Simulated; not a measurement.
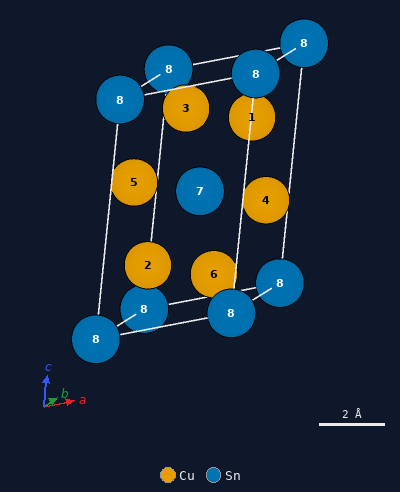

The structure as given in the input (spheres-only view of the cell of the calculation, seen slightly off an axis; atoms are numbered from 1 in the order of the input). An atom can appear more than once, as a periodic image.

# Run report: Cu₃Sn, single-point calculation

Cu₃Sn (Fm-3m, 8 atoms in the cell), computed with DFT r2SCAN, scalar-relativistic, plane waves, PAW, no spin polarisation.

The structure derives from a Materials Project entry. It belongs to a series of runs on one base structure; here: the relaxed cell repeated 2 times. Figures and captions count atoms from 1; the log counts them from 0 in places.

### What the program printed
```
Warning: crystal.symmetry: narrowed to the stabiliser of the k-point mesh — unitary ops 24 → 8; excluded 16 operations that carry a point of the 12×12×10 mesh (shift [0, 0, 0]) off the mesh (the run samples exactly the mesh kpoints.mp_grid names, as under crystal.symmetry.detect: false, and its converged state has the mesh's symmetry, not the crystal's; ε∞, the Born charges and the force constants of a linear response (`dielectric:` by the response, `phonons.method: dfpt`) are averaged over those of the crystal's operations that the state keeps within a tolerance, where `mesh_tensors`, `unaveraged_element` or `gamma_mean_max_change_ev_ang2` stands beside them; a row that `dielectric.field_direction` solves alone is averaged likewise, with nothing beside; a Γ-centred mesh of equal divisions is mapped onto itself by every operation and keeps the whole group, as does a half-shifted one under kpoints.further_shifts: images)
Engine: dft, x86_64-unknown-linux-gnu
Pseudopotentials: kind: paw
Pseudopotential: Cu, paw, valence charge 19, recommended cutoff 500 eV (meta_gga), Cu.paw
Pseudopotential: Sn, paw, valence charge 14, recommended cutoff 500 eV (meta_gga), Sn.paw
Functional definition: r2SCAN
  parameter k0 = 0.174
  parameter k1 = 0.065
  parameter a1 = 4.9479
  exchange = r2scan_x(k0 = k0, k1 = k1, a1 = a1)
  correlation = r2scan_c
Crystal: 8 atoms, lattice volume = 112.445 Å³
Basis set: ecut = 500 eV, 2869 PW (Γ), exchange–correlation on 128×128×240 points (64 copies of the dense FFT grid, shifted against one another)
Bands: 86, of which v1, the nominal top of the filled ones, is band 71 counted from 1 (70 counted from 0)
Symmetry: 8 space group operations
k-points: 398 of 1440
Non-local potential: Cu, projectors of the file, l = 0: 3, l = 1: 2, l = 2: 3, l = 3: 1
Non-local potential: Sn, projectors of the file, l = 0: 2, l = 1: 2, l = 2: 2, l = 3: 2
PAW form: soft (Blöchl's): semilocal exchange-correlation on the pseudo side does not see the compensation charge
PAW frozen core: Cu, regenerated for the run's functional (the file was generated under x = pbe(κ = 0.804, μ = 0.2195149727645171), c = pbe(β = 0.06672455060314922))
PAW frozen core: Sn, regenerated for the run's functional (the file was generated under x = pbe(κ = 0.804, μ = 0.2195149727645171), c = pbe(β = 0.06672455060314922))
PAW one-centre angular grid: Cu, 590 points (default); XC on 160 Gauss nodes
PAW one-centre angular grid: Sn, 590 points (default); XC on 249 of its mesh's 2787 points in the sphere
Initial density: superposition of atomic densities (neutral atoms: chi_scale 0, normalization atom), corrected by the library's trained network
Initial wavefunctions: pseudopotential atomic-orbital guess
Functional: x = r2scan, c = r2scan; τ floored in thin density (d = 2e-4 eV/Å³)
SCF iter   1: F=—  HF=-51864.154216 eV  |F-HF|=—  |Δ(HF+E_count)|=         —  Δρ=3.58e-2  dr2=8.39e-1  dr2_τ=8.07e-3  ethr=1.77e-3  ⟨swp⟩=5.2  Hψ=120778  notcnv=0  defer=666
preconditioner: auto → Kerker (q_TF=auto, 2.836 Å⁻¹)  [metal: Δε(μ)=0.011 eV  Ē_g=13.868 eV  σ=0.150 eV  W_gap=0.04  n_scr=36 (ndim 8)  ℏωp=34.0 eV  f_vac=0.000  D(μ)=1.57/eV (n_scr^D=2)]
SCF iter   2: F=—  HF=-51864.085253 eV  |F-HF|=—  |Δ(HF+E_count)|=   6.90e-2  Δρ=1.26e-2  dr2=7.03e-2  dr2_τ=7.47e-3  ethr=5.91e-4  ⟨swp⟩=2.0  Hψ=55355  notcnv=0  defer=3280
SCF iter   3: F=—  HF=-51864.024668 eV  |F-HF|=—  |Δ(HF+E_count)|=   6.06e-2  Δρ=7.73e-3  dr2=5.00e-2  dr2_τ=2.89e-4  ethr=4.95e-5  ⟨swp⟩=2.0  Hψ=61467  notcnv=0  defer=3280
SCF iter   4: F=—  HF=-51864.012346 eV  |F-HF|=—  |Δ(HF+E_count)|=   1.23e-2  Δρ=2.09e-3  dr2=3.41e-3  dr2_τ=5.40e-5  ethr=3.52e-5  ⟨swp⟩=1.2  Hψ=39525  notcnv=0  defer=3280
SCF iter   5: F=—  HF=-51864.012024 eV  |F-HF|=—  |Δ(HF+E_count)|=   3.22e-4  Δρ=1.22e-3  dr2=7.33e-4  dr2_τ=1.19e-5  ethr=2.40e-6  ⟨swp⟩=2.0  Hψ=44576  notcnv=0  defer=3278
SCF iter   6: F=—  HF=-51864.012745 eV  |F-HF|=—  |Δ(HF+E_count)|=   7.21e-4  Δρ=5.73e-4  dr2=1.57e-4  dr2_τ=3.46e-6  ethr=5.16e-7  ⟨swp⟩=2.0  Hψ=43884  notcnv=0  defer=3278
SCF iter   7: F=—  HF=-51864.012957 eV  |F-HF|=—  |Δ(HF+E_count)|=   2.12e-4  Δρ=1.75e-4  dr2=1.73e-5  dr2_τ=3.01e-7  ethr=1.10e-7  ⟨swp⟩=2.0  Hψ=59199  notcnv=0  defer=3278
SCF iter   8: F=—  HF=-51864.012981 eV  |F-HF|=—  |Δ(HF+E_count)|=   2.43e-5  Δρ=4.29e-5  dr2=1.66e-6  dr2_τ=1.48e-8  ethr=1.22e-8  ⟨swp⟩=2.0  Hψ=45752  notcnv=0  defer=3278
SCF iter   9: F=-51864.012981 eV  HF=-51864.012981 eV  |F-HF|=4.31e-9  |Δ(HF+E_count)|=   3.90e-8  Δρ=5.53e-6  dr2=3.38e-8  dr2_τ=5.12e-10  ethr=7.04e-11  ⟨swp⟩=8.4  Hψ=172111  notcnv=0
SCF 1 converged in 9 iterations: F = -51864.012981 eV  dr2 = 3.38e-8
  greatest PAW one-centre occupation: 1.000 electrons in one spin orbital (limit 2), on the Cu atom at site 1 (counted from 0), in its partial waves of l = 0
SCF converged after 9 iterations
Free energy (F): -51864.012981 eV
Harris-Foulkes:  -51864.012981 eV  (|F-HF|=4.31e-9)
Internal energy: -51863.994740 eV  (E = F + TS)
E sigma→0 (E₀):  -51864.003861 eV
Entropy (-TS):   -0.018241 eV (-2.280 meV/atom)
Fermi energy:    16.514197 eV
--- Per-component energies (eV) ---
  E_band       = -2429.770582
  E_kinetic    = 2177.031156
  E_local      = -27322.415271  (includes V_loc(G=0)·N_el)
  E_nonlocal   = 2332.957980
  E_hartree    = 12498.904363
  E_xc         = -1248.770895
  E_vxc        = -952.923667  (∫ρ·V_xc dr)
  E_paw        = -18417.750289  (= ΣΔE_a)
  E_vpaw       = -3728.886438  (= ΣTr[D̂ρ^β])
  E_aug_tail   = 0.000858  (compensation charges beyond the density's cutoff)
  E_vtau       = 66.680162  (kinetic-family band-sum trace: ∫τ·v_τ [+ j·A + Jᵃ·Aᵃ] dr)
  E_ewald      = -21883.616635
  E_core_change = -0.336008  (= ΣΔE_core)
  E_smearing   = -0.018241  (= −TS)
  E_closure    = -0.000000  (closes the sum)
  Σ components = -51864.012981   (vs F -51864.012981, Δ=0.00e0)
--- Forces (eV/Å), atoms counted from 1 ---
  atom   1  Cu     0.00000000     0.00000000     0.00000000
  atom   2  Cu    -0.00000000     0.00000000     0.00000000
  atom   3  Cu    -0.00362424    -0.00362424     0.00314855
  atom   4  Cu    -0.00362424    -0.00362424     0.00314855
  atom   5  Cu     0.00362424     0.00362424    -0.00314855
  atom   6  Cu     0.00362424     0.00362424    -0.00314855
  atom   7  Sn     0.00000000    -0.00000000     0.00000000
  atom   8  Sn     0.00000000     0.00000000     0.00000000
  max |Σ_I F_I| component: 2.60e-18 eV/Å
--- Stress (GPa, compression-positive) ---
       -0.003119       0.028665      -0.031644
        0.028665      -0.003119      -0.031644
       -0.031644      -0.031644       0.124791
  P = ⅓ Tr σ = 0.0395 GPa (0.395 kbar)
--- Band table (eV; the first three rows and the last of 398) ---
  k-point 0: bands = ["-100.6858", "-100.6853", "-100.6853", "-100.6848", "-100.2086", "-100.2086", "-56.5201", "-56.5201", "-56.5193", "-56.5179", "-56.5179", "-56.5172", "-56.5172", "-56.5169", "-56.5164", "-56.5148", "-56.5148", "-56.5141", "-56.0459", "-56.0457", "-56.0454", "-56.0452", "-56.0449", "-56.0448", "-6.0531", "-6.0530", "-6.0523", "-6.0522", "-6.0436", "-6.0435", "-5.9965", "-5.9963", "-5.9915", "-5.9914", "4.3668", "6.7059", "8.6576", "11.5329", "11.5330", "11.5334", "11.5704", "11.5706", "11.8550", "11.8552", "12.2568", "12.3356", "12.3358", "12.5364", "12.5365", "12.6617", "12.6619", "12.6620", "12.8675", "12.8676", "12.9512", "13.4858", "13.4860", "13.4861", "13.4909", "13.4910", "13.5984", "13.5985", "13.7411", "13.7414", "13.7539", "13.7539", "13.9414", "17.8171", "17.8172", "18.2175", "18.5716", "18.8541", "18.8542", "18.8574", "18.8575", "18.8584", "20.0101", "20.0102", "20.0103", "20.4775", "21.1282", "21.9644", "21.9647", "21.9647", "26.5243", "26.5246"]
  k-point 1: bands = ["-100.6858", "-100.6854", "-100.6852", "-100.6848", "-100.2086", "-100.2086", "-56.5201", "-56.5200", "-56.5193", "-56.5181", "-56.5181", "-56.5172", "-56.5170", "-56.5170", "-56.5161", "-56.5149", "-56.5148", "-56.5141", "-56.0459", "-56.0457", "-56.0454", "-56.0452", "-56.0449", "-56.0448", "-6.0528", "-6.0527", "-6.0523", "-6.0522", "-6.0438", "-6.0437", "-5.9964", "-5.9963", "-5.9917", "-5.9916", "4.3989", "6.5585", "8.8372", "11.5064", "11.5283", "11.5284", "11.5664", "11.5665", "11.8715", "11.8717", "12.2617", "12.3275", "12.3277", "12.5358", "12.5359", "12.6575", "12.6578", "12.6635", "12.8818", "12.8820", "12.9475", "13.4294", "13.4294", "13.4526", "13.5396", "13.5397", "13.6003", "13.6004", "13.7385", "13.7389", "13.7529", "13.7529", "13.9948", "17.8100", "17.8100", "18.0208", "18.2279", "18.7526", "18.7527", "18.9150", "18.9151", "19.0049", "20.1315", "20.1316", "20.1339", "20.4936", "21.4153", "21.9127", "21.9127", "22.0536", "25.9887", "26.1117"]
  k-point 2: bands = ["-100.6858", "-100.6855", "-100.6852", "-100.6849", "-100.2086", "-100.2086", "-56.5200", "-56.5199", "-56.5193", "-56.5184", "-56.5184", "-56.5177", "-56.5167", "-56.5166", "-56.5156", "-56.5150", "-56.5149", "-56.5141", "-56.0459", "-56.0457", "-56.0454", "-56.0453", "-56.0449", "-56.0448", "-6.0523", "-6.0522", "-6.0520", "-6.0519", "-6.0443", "-6.0442", "-5.9962", "-5.9960", "-5.9922", "-5.9920", "4.4948", "6.2260", "9.2603", "11.4236", "11.5186", "11.5186", "11.5553", "11.5554", "11.9163", "11.9164", "12.2807", "12.3025", "12.3026", "12.5364", "12.5364", "12.6453", "12.6455", "12.6649", "12.9223", "12.9225", "12.9400", "13.3559", "13.3634", "13.3635", "13.5816", "13.5817", "13.6057", "13.6058", "13.7319", "13.7323", "13.7497", "13.7497", "14.1502", "17.2158", "17.8011", "17.8011", "18.2593", "18.5338", "18.5339", "18.9275", "19.0834", "19.0835", "20.3537", "20.3537", "20.4704", "20.5417", "21.5582", "21.8340", "21.8340", "22.7672", "24.9856", "25.2215"]
  k-point 397: bands = ["-100.6854", "-100.6854", "-100.6852", "-100.6852", "-100.2086", "-100.2086", "-56.5203", "-56.5203", "-56.5201", "-56.5201", "-56.5196", "-56.5196", "-56.5149", "-56.5149", "-56.5147", "-56.5147", "-56.5140", "-56.5140", "-56.0455", "-56.0455", "-56.0452", "-56.0452", "-56.0451", "-56.0451", "-6.0570", "-6.0570", "-6.0391", "-6.0391", "-6.0364", "-6.0364", "-5.9999", "-5.9999", "-5.9877", "-5.9877", "6.8841", "6.8841", "9.5476", "9.5476", "10.9757", "10.9757", "11.8714", "11.8714", "11.8936", "11.8936", "12.2613", "12.2613", "12.4514", "12.4514", "12.5490", "12.5490", "12.7264", "12.7264", "12.7812", "12.7812", "12.8419", "12.8419", "13.1150", "13.1150", "13.5185", "13.5185", "13.6407", "13.6407", "13.6931", "13.6931", "13.7185", "13.7185", "13.9994", "13.9994", "14.7077", "14.7077", "15.3232", "15.3232", "17.7127", "17.7127", "20.8591", "20.8591", "22.2808", "22.2808", "22.4652", "22.4652", "24.7776", "24.7776", "26.8445", "26.8445", "26.8490", "26.8490"]
```

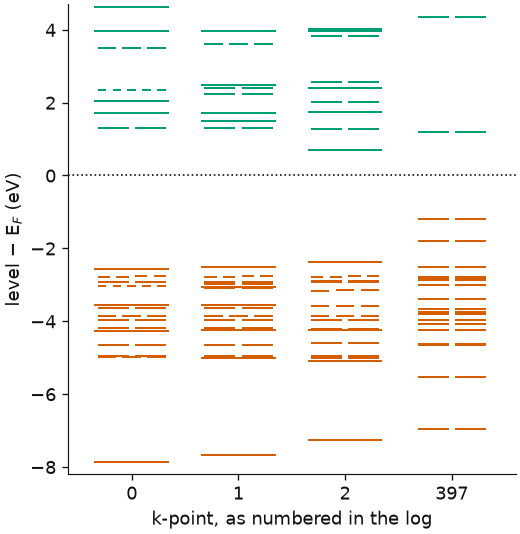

Kohn–Sham levels near the Fermi level (dotted) at the few k-points that the log prints; levels within 0.02 eV of each other stand side by side. The system is metallic on the full mesh.

The run was set up as follows.

### Input
```yaml
crystal:
  lattice:
    - [0.0, -3.0406061305, -3.0406061305]
    - [-3.0406061305, 0.0, -3.0406061305]
    - [3.0406061305, 3.0406061305, -6.081212261]
  atoms:
    - { symbol: Cu, position: [0.75, 0.75, 0.75] }
    - { symbol: Cu, position: [0.25, 0.25, 0.25] }
    - { symbol: Cu, position: [0.375, 0.375, 0.875] }
    - { symbol: Cu, position: [0.875, 0.875, 0.375] }
    - { symbol: Cu, position: [0.125, 0.125, 0.625] }
    - { symbol: Cu, position: [0.625, 0.625, 0.125] }
    - { symbol: Sn, position: [0.5, 0.5, 0.5] }
    - { symbol: Sn, position: [0.0, 1.0, 0.0] }
basis:
  ecutwfc: 500
kpoints:
  mp_grid: { grid: [12, 12, 10] }
hamiltonian:
  xc: r2scan
scf:
  occupations: { method: gaussian, width: 0.15 }
output:
  forces: true
  stress: true
  eigenvalues: true
```

Launched with:
```bash
dft run input.yaml --threads 2 --pin off --max-ram 5120MiB --backend cpu --events-out ev --progress --plain --runs-dir out
```

### Key numbers

```json
{"quantity": "outcome", "value": "converged"}
{"quantity": "space group (tolerance 0.01 Å)", "value": "Fm-3m (225)"}
{"quantity": "electrons treated", "value": "142"}
{"quantity": "free energy", "value": "−51864.0130 eV"}
{"quantity": "Fermi energy", "value": "16.514 eV"}
{"quantity": "gap on the k-point mesh", "value": "none (metallic)"}
{"quantity": "pressure", "value": "0.04 GPa"}
{"quantity": "largest force (length of the vector)", "value": "0.006 eV/Å"}
{"quantity": "hardware", "value": "2 threads of AMD EPYC (Zen 5), 32 GiB of memory available, shared host"}
{"quantity": "wall time", "value": "74 s (CPU time 2.4 min)"}
{"quantity": "peak memory", "value": "3 GiB"}
```

### Remarks

The program warns: the k-point mesh lowers the symmetry that the run can use.
